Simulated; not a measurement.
# Polarisability and absorbance of two-dimensional HfZrBr2 (model structure), part 2 of 2

Aim: how much light one layer of HfZrBr2 (model structure) absorbs, and at which energies. The structure is a model built here, which may or may not match a known phase.

DFT, PBE, plane-wave PAW, default files, scalar-relativistic, independent-particle optical response without local fields.

So far: The starting structure; Relaxation.

## Step 3: Ground state and bands

The self-consistent density comes first; it also tells whether there is a gap, which decides the occupations and the need for a Drude term.

This step: DFT, PBE, plane-wave PAW, default files, scalar-relativistic, ground state.

Input file input.yaml:

```yaml
crystal:
  lattice:
    - [3.4321663695, 2.9e-09, 0.0]
    - [-1.7160831872, 2.9723432645, 0.0]
    - [0.0, 0.0, 36.4826013643]
  atoms:
    - { symbol: Hf, position: [0.0, 0.0, 0.3393871235] }
    - { symbol: Zr, position: [0.3333333333, 0.6666666667, 0.2727308809] }
    - { symbol: Br, position: [0.0, 0.0, 0.2194617628] }
    - { symbol: Br, position: [0.3333333333, 0.6666666667, 0.3931848995] }
  periodic: [true, true, false]
kpoints:
  mp_grid: { grid: [9, 9, 1] }
  band_path:
    path:
      - [0.0, 0.0, 0.0]
      - [0.5, 0.0, 0.0]
      - [0.33333333, 0.33333333, 0.0]
      - [0.0, 0.0, 0.0]
    npoints: 20
scf:
  occupations: { method: fermi_dirac, width: 0.05 }
  n_extra_bands: 8
hamiltonian:
  xc: pbe
  pseudopotentials: { kind: paw }
output:
  forces: true
  stress: true
  populations: true
  write_bands: true
  write_density: true
  write_potential: true
  elf: true
  volumetric_format: npy
```

Command:

```
$ dft run input.yaml --threads 4 --pin off --max-ram 8192MiB --backend cpu --events-out ev --progress --plain --runs-dir out
```

Numbers of over 12 decimals in the logs are rounded to 6 here.

Output:

```text
[...]
Crystal: 4 atoms, lattice volume = 372.180 Å³
Basis set: ecut = 420 eV, 7237 PW (Γ), exchange–correlation on 48×48×500 points (8 copies of the dense FFT grid, shifted against one another)
Bands: 34, of which v1, the nominal top of the filled ones, is band 26 counted from 1 (25 counted from 0)
Symmetry: 6 space group operations
[...]
k-points: 12 of 81 (time reversal used)
[...]
SCF iter   1: F=—  HF=-25475.180137 eV  |F-HF|=—  |Δ(HF+E_count)|=         —  Δρ=2.48e-3  dr2=1.96e-1  ethr=1.77e-3  ⟨swp⟩=12.1  Hψ=2727  notcnv=0  defer=8
[...]
SCF iter   8: F=-25475.171618 eV  HF=-25475.171618 eV  |F-HF|=3.14e-8  |Δ(HF+E_count)|=   1.32e-6  Δρ=3.50e-6  dr2=9.11e-8  ethr=1.92e-10  ⟨swp⟩=28.0  Hψ=5107  notcnv=0
SCF 1 converged in 8 iterations: F = -25475.171618 eV  dr2 = 9.11e-8
[...]
NSCF: frozen V_eff on 61 k-points
WARN: The input density's exchange-correlation potential varies sharply where the density is thin. Do not read a vacuum level from v_tot or v_xc, or from such a field of the output density. On a cell that repeats whose density bears no net charge and no dipole along the vacuum's axis use v_es (v_loc + v_h of the components); under efield.dipole_correction with no amplitude use v_es + v_field, which holds any external [...]
SCF converged after 8 iterations
Free energy (F): -25475.171618 eV
[...]
Internal energy: -25475.150288 eV  (E = F + TS)
E sigma→0 (E₀):  -25475.160953 eV
Entropy (-TS):   -0.021330 eV (-5.332 meV/atom)
Fermi energy:    -3.998619 eV
[...]
--- Forces (eV/Å), atoms counted from 1 ---
  atom   1  Hf    -0.00000000    -0.00000000    -0.00211988
  atom   2  Zr     0.00000000     0.00000000     0.00447697
  atom   3  Br     0.00000000     0.00000000    -0.00198231
  atom   4  Br    -0.00000000    -0.00000000    -0.00037842
  max |Σ_I F_I| component: 3.65e-6 eV/Å
--- 2D stress c σ (N/m, compression-positive) ---
       -0.008817       0.000000       0.000000
        0.000000      -0.008817       0.000000
        0.000000       0.000000       0.000000
  P = ½ c Tr σ = -0.0088 N/m
--- Band table (eV; the first three rows and the last of 12) ---
  k-point 0: bands = [... 22 lower, -6.7488, -6.7488, -5.6925, -3.3233, -3.3233, -3.0904, -2.9412, -2.9412, ... 4 higher]
  k-point 1: bands = [... 22 lower, -6.8582, -6.5370, -5.5381, -3.6558, -3.4750, -3.2513, -2.7165, -2.7016, ... 4 higher]
  k-point 2: bands = [... 22 lower, -7.1260, -6.4414, -5.2331, -4.2322, -3.9585, -2.9631, -2.4038, -2.0712, ... 4 higher]
  k-point 11: bands = [... 22 lower, -8.6715, -5.4961, -4.9667, -4.7649, -3.1551, -3.0826, -1.0101, -0.7382, ... 4 higher]
  the weakly bound empty levels are not read free of the cell's end (no_gap_told)
--- Löwdin populations: 4 sites ---
  site symbol       q [e]
     0     Hf     25.7708
     1     Zr     11.7694
     2     Br      7.1045
     3     Br      7.0965
  spilling = 0.004978 (of n_electrons = 52.000000)
```

The job ended after 4 s (4 threads of AMD EPYC 9R45, shared host; peak memory 1 GiB; 15 s of CPU time).

Read-outs, printed or worked out from the files:

```
free energy         : -25475.1716 eV
Fermi energy        : -3.999 eV
electrons           : 52
symmetry operations : 6
gap on the path     : 0 eV
```

There are states at the Fermi level within the smearing, so the occupations stay smeared and the carriers get a Drude term.

Electronic bands along the path, in eV, zero at the Fermi level; # counts the bands kept:

```tsv
point	#6	#7	#8	#9	#10	#11	#12	#13
Γ	-2.75	-2.75	-1.69	0.68	0.68	0.91	1.06	1.06
M	-3.61	-1.72	-1.63	-1.30	0.71	1.43	2.96	3.56
K	-4.67	-1.50	-0.97	-0.77	0.84	0.92	2.99	3.26
Γ	-2.75	-2.75	-1.69	0.68	0.68	0.91	1.06	1.06
```

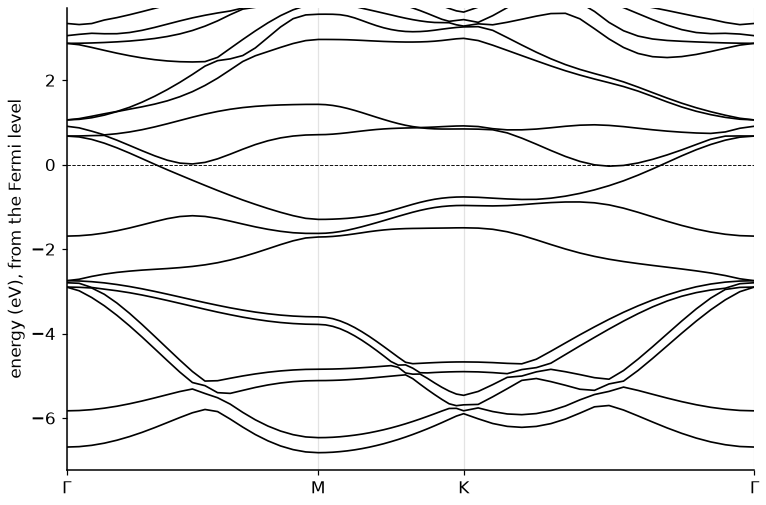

Electronic bands along the path.

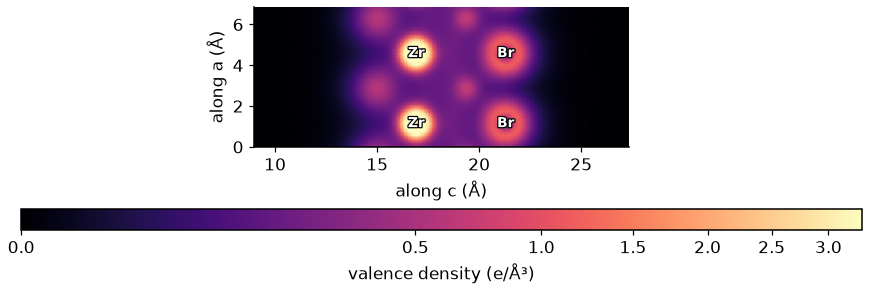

Valence density in the ca plane at fractional y = 0.667, with atoms of Zr and Br within 0.2 Å of it. It is the smooth field of the valence electrons, not physical close to the nuclei. The colour scale is stretched toward low values. The far vacuum is left out of the map.

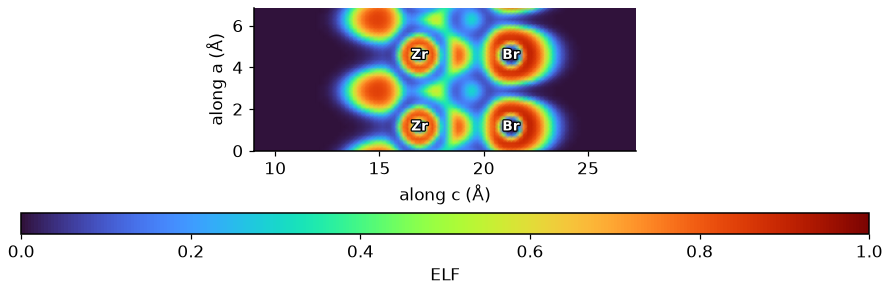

ELF in the ca plane at fractional y = 0.667, with atoms of Zr and Br within 0.2 Å of it. It is the smooth field of the valence electrons, not physical close to the nuclei. The far vacuum is left out of the map.

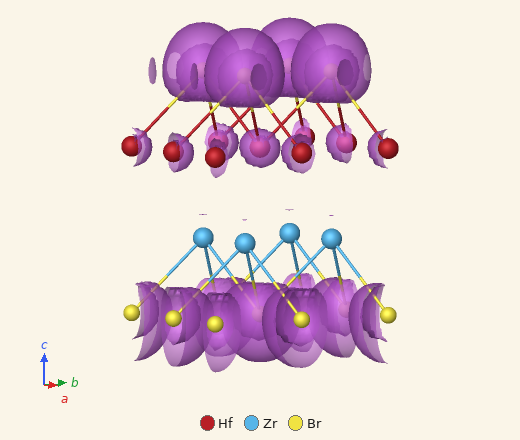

Surface of ELF = 0.82. 2×2×1 cells are drawn. Bonds to atoms that aren't drawn are left out.

## Step 4: Spectrum

The spectrum is a sum over vertical transitions between filled and empty bands at the fixed density, so many empty bands are needed.

This step: DFT, PBE, plane-wave PAW, default files, scalar-relativistic, independent-particle optical response without local fields.

input.yaml, the sections that differ from step 3:

```yaml
kpoints:
  mp_grid: { grid: [12, 12, 1] }
scf:
  occupations: { method: fermi_dirac, width: 0.05 }
output:
  optics:
    e_range: [0, 15]
    de: 0.05
    sigma: 0.15
    drude_damping: 0.05
    nscf_kmesh: { grid: [21, 21, 1] }
    bands: { spectra_wanted_up_to: 15 }
# crystal, hamiltonian: as in step 3
```

Output:

```text
[...]
Crystal: 4 atoms, lattice volume = 372.180 Å³
Basis set: ecut = 420 eV, 7237 PW (Γ)
Bands: 32, of which v1, the nominal top of the filled ones, is band 26 counted from 1 (25 counted from 0)
Symmetry: 6 space group operations
[...]
k-points: 19 of 144 (time reversal used)
[...]
SCF iter   1: F=—  HF=-25475.179087 eV  |F-HF|=—  |Δ(HF+E_count)|=         —  Δρ=2.36e-3  dr2=1.53e-1  ethr=1.77e-3  ⟨swp⟩=13.4  Hψ=4204  notcnv=0
[...]
SCF iter  14: F=-25475.171058 eV  HF=-25475.171058 eV  |F-HF|=8.00e-11  |Δ(HF+E_count)|=  1.82e-11  Δρ=1.25e-8  dr2=1.73e-12  ethr=1.00e-12  ⟨swp⟩=2.9  Hψ=1268  notcnv=0
SCF 1 converged in 14 iterations: F = -25475.171058 eV  dr2 = 1.73e-12
[...]
WARN: output.optics: on 3 of the rows wanted, those up to 15.000 eV, the energy-loss function is not bounded in the bands left out, and is left empty along some axis. In full: what the bands over the 118 summed would add to eps1, eps2 and the energy-loss function is held between a lower and an upper bound (5 Lanczos steps). eps1, eps2 and their loss function (loss_summed_bands) are given on every row as the summed ba [...]
SCF converged after 14 iterations
Free energy (F): -25475.171058 eV
[...]
Internal energy: -25475.149532 eV  (E = F + TS)
E sigma→0 (E₀):  -25475.160295 eV
Entropy (-TS):   -0.021526 eV (-5.381 meV/atom)
Fermi energy:    -3.976405 eV
[...]
--- Band table (eV; the first three rows and the last of 19) ---
  k-point 0: bands = [... 22 lower, -6.7557, -6.7557, -5.6953, -3.3262, -3.3262, -3.0902, -2.9393, -2.9393, ... 2 higher]
  k-point 1: bands = [... 22 lower, -6.8188, -6.5747, -5.6058, -3.5310, -3.3400, -3.2905, -2.8012, -2.7771, ... 2 higher]
  k-point 2: bands = [... 22 lower, -6.9883, -6.4827, -5.3779, -3.9514, -3.7471, -3.1321, -2.5897, -2.4290, ... 2 higher]
  k-point 18: bands = [... 22 lower, -8.6799, -5.4963, -4.9724, -4.7599, -3.1552, -3.0826, -1.0149, -0.7380, ... 2 higher]
  the weakly bound empty levels are not read free of the cell's end (no_gap_told)
```

Wall time 70 s (4 threads); peak memory 2.3 GiB; 4.4 min of CPU time.

Read-outs, printed or worked out from the files:

```
strongest absorbance peak                           : 4.330 eV
peak absorbance                                     : 19.01 %
bands summed                                        : 118
spectra valid up to                                 : 24.26 eV
program's estimate of the k-sum error in Im epsilon : 0.24 %
electrons in the f-sum                              : 34.87
```

The absorbance of the free sheet, E ∥ x or y has structure finer than the step of the table below, so its rows give means over 1 eV, whole bins alone (the curve runs from 0.3 to 15 eV). Peaks (eV: height): 1.9: 16.0, 4.3: 18.9, 6.2: 15.1, 7.2: 17.0, 8.5: 17.7, 10.7: 17.5, 12.0: 15.4.

Absorbance of the free sheet, E ∥ x or y against photon energy; means over each step:

```tsv
photon energy (eV)	absorbance of the free sheet, E ∥ x or y (%)
1	7.14
2	11.1
3	5.96
4	12.5
5	10.1
6	13.5
7	15.0
8	15.2
9	13.9
10	14.7
11	14.7
12	14.4
13	13.0
14	10.9
```

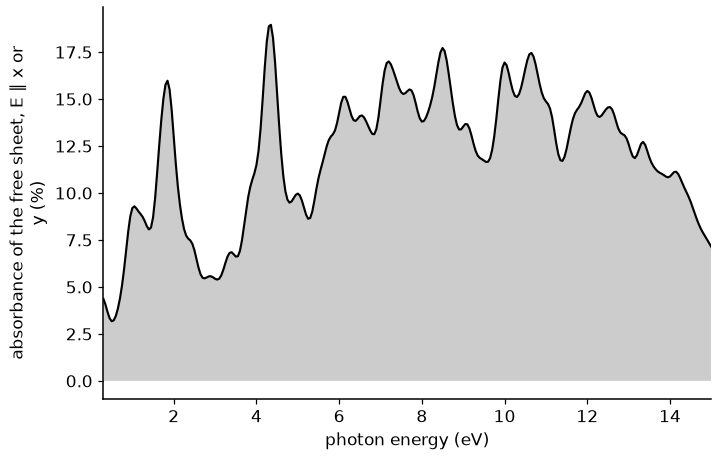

Absorbance of the free sheet, E ∥ x or y against photon energy.

The Im polarisability per area, E ∥ x or y has structure finer than the step of the table below, so its rows give means over 0.5 eV, whole bins alone (the curve runs from 0.3 to 15 eV). Peaks (eV: height): 1.00: 16.0, 1.80: 16.5, 4.30: 8.61.

The Im polarisability per area, E ∥ x or y by photon energy; means over each step:

```tsv
photon energy (eV)	Im polarisability per area, E ∥ x or y (Å)
1.0	14.1
1.5	11.7
2.0	11.8
2.5	4.61
3.0	3.10
3.5	3.41
4.0	5.61
4.5	6.29
5.0	3.32
5.5	3.41
6.0	4.33
6.5	3.94
7.0	3.99
7.5	3.95
8.0	3.33
8.5	3.71
9.0	2.76
9.5	2.26
10.0	2.96
10.5	2.96
11.0	2.53
11.5	2.01
12.0	2.31
12.5	2.10
13.0	1.76
13.5	1.59
14.0	1.39
14.5	1.14
```

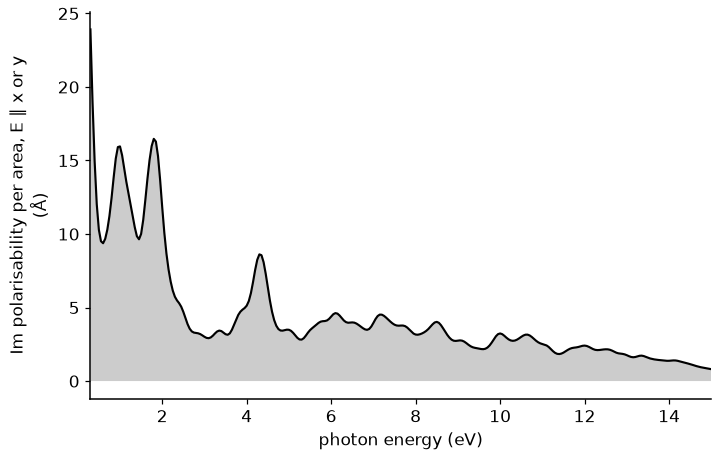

Im polarisability per area, E ∥ x or y, plotted against photon energy.

Table of Re polarisability per area, E ∥ x or y by photon energy:

```tsv
photon energy (eV)	Re polarisability per area, E ∥ x or y (Å)
1	5.73
2	-4.54
3	1.00
4	3.67
5	0.183
6	1.23
7	0.908
8	-0.435
9	-0.925
10	-0.415
11	-1.39
12	-1.12
13	-1.53
14	-1.42
15	-1.37
```

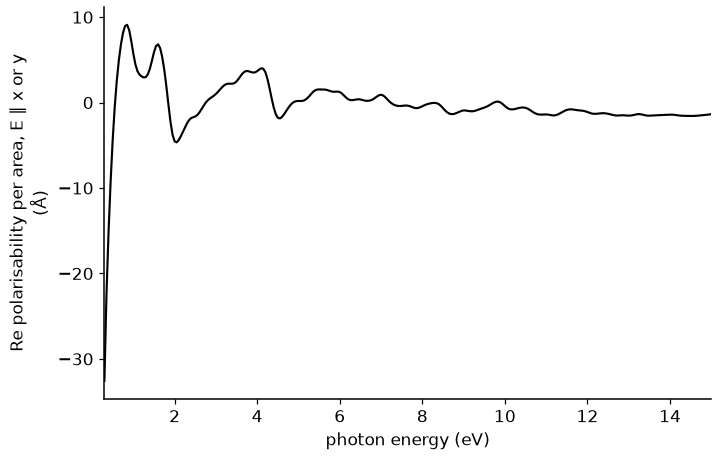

Re polarisability per area, E ∥ x or y, plotted against photon energy.

## Step 5: Summary of results

```
gap on the path           : 0 eV
strongest absorbance peak : 4.33 eV
peak absorbance           : 19.0 %
```

What this shows: At this level (PBE, independent particles) the HfZrBr2 sheet is metallic or nearly so and absorbs 8.1 % of green light at normal incidence. In the base run the highest peak of the absorbance, the carriers’ rise at the lowest energies apart, is 19.0 % of normally incident light, at 4.33 eV (E ∥ x, up to 15 eV). The carriers' damping of 0.05 eV is typed, not computed; it shapes the response at the lowest energies. The run has no spin polarisation; magnetic order or correlation, untested here, could change the spectrum. Spin-orbit coupling is left out although heavy atoms are present. In the base run the cell is 36.5 Å high, and the in-plane polarisability is (ε − 1) times that height over 4π; a run in another cell uses its own height. The Fermi-Dirac width of 0.05 eV acts as an electron temperature of 580 K in the carriers' term.

[Logs are printed without paths, hosts, clocks, repeated set-up lines and the standing remarks that a program may print on its own settings, such as how far it seeks lower states.]

[Hosts, paths, dates, database ids (printed as entryN), source tags and the programs' standing remarks are cut or masked in the printed files.]
